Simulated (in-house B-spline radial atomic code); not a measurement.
Level of theory: scalar-relativistic (spin-free one-electron X2C) CAM-B3LYP, spin-polarised, spherical fractional occupations, Fermi nucleus, basis-set limit. Computed with an in-house B-spline radial code. The occupation of the 6p shell is varied from At⁵⁺ ([Xe] 4f14 5d10 6s2) to At⁴⁺ ([Xe] 4f14 5d10 6s2 6p1 (high spin)), with spherical fractional occupations. Wanted, and plotted below: the total energy less the straight line between the end points, and the eigenvalue of 6p↑ (the dashed line is minus the energy to take the whole electron out).

The curve is convex (below the straight line), with the largest deviation among the points computed, −1.01 eV, at 0.5. The end points differ by 46.0 eV, the energy to take the electron out. The eigenvalue, which is the slope of the energy (Janak's theorem), moves from −49.3 eV at 0.09 to −42.0 eV at 1; for a straight line it would stay constant, and a parabola would sag by an eighth of this change, scaled to a whole electron, 1.01 eV. Convexity is the mark of the delocalisation error, which puts fractional charges too low; for p, d and f shells the spherical spreading of the fraction adds to it. Exact exchange at spherical fractional occupations leaves self-interaction in partly filled shells, which adds to the curvature.

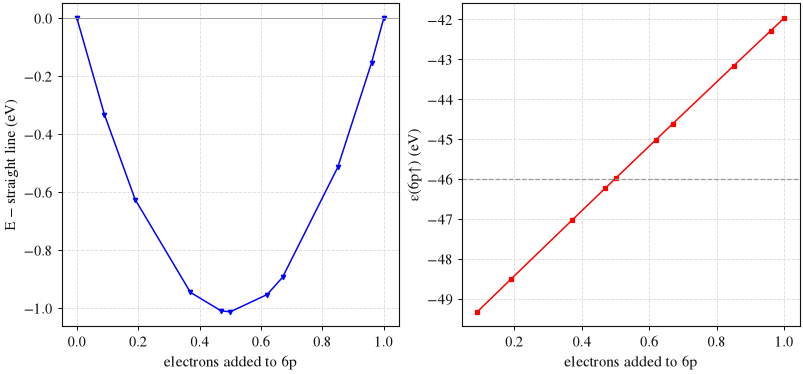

Timing: 11 timed runs behind this took 1.1 to 1.4 s of wall time each (median 1.3 s), on one thread (processor not recorded).
